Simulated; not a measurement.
# Electron bands of CsCdCl₃

CsCdCl₃ in the cubic space group Pm3̄m; a = 5.200 Å. The plot shows bands computed with HSE06 (a plane-wave cutoff of 420 eV and 4 × 4 × 4 k-points). Dots are the computed points. Zero is the top of the valence band.

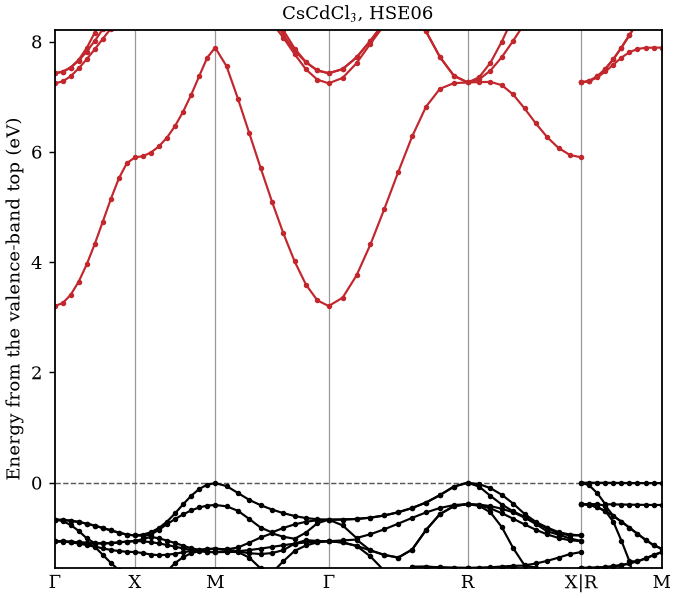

Along this path the valence-band top lies at R and the conduction-band bottom at Γ. That makes an indirect gap of 3.20 eV. Vertical transitions start at 3.87 eV, at Γ. Another maximum, at M, lies only 8 meV lower. Spin–orbit coupling isn't included.

```
point  highest filled (eV)  lowest empty (eV)  difference (eV)
    Γ                −0.67               3.20             3.87
    X                −0.95               5.90             6.85
    M                −0.01               7.89             7.90
    R                 0.00               7.26             7.26
```

Cost of the run (SCF and bands, HSE06, CsCdCl3, 5 atoms, k-mesh 4×4×4, cutoff 420 eV): 7.3 min of wall time on 4 threads of Arm Neoverse V1, shared host.
